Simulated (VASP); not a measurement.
# PtSb₂: crystal structure

Geversite (PtSb₂), cubic, space group Pa3̄ (No. 205), a = 6.546 Å. This is the relaxed structure, by PBE in VASP.

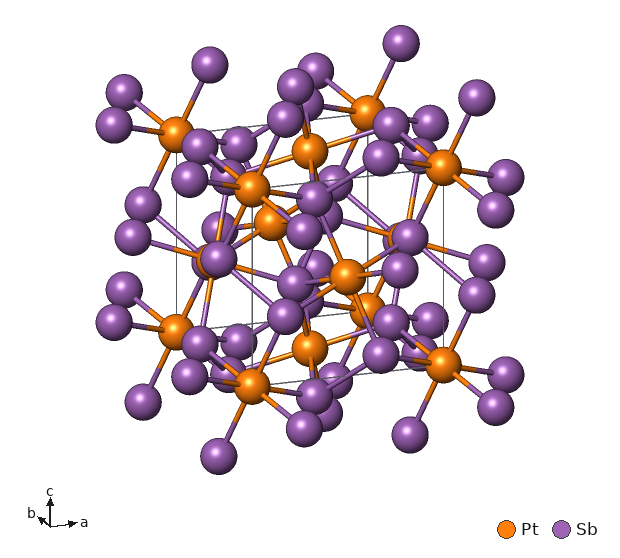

Thin lines mark the conventional cell. Atoms beyond the cell are drawn where they complete the neighbours of those inside.

Each Pt has six Sb neighbours, 2.71 Å away, at the corners of an octahedron. The PtSb₆ octahedra share corners with one another. Each Sb is bound to three Pt and one Sb. The bonds link all atoms into one three-dimensional net.

With 4 formula units in a cell of 280.5 Å³ the density is 10.39 g/cm³.

Run time: 13 s on 4 MPI ranks of AMD EPYC 9R45 (Zen 5), shared host (VASP, cell relaxation, PBE, Sb2Pt, 12 atoms, k-mesh 3×3×3, cutoff 350 eV).
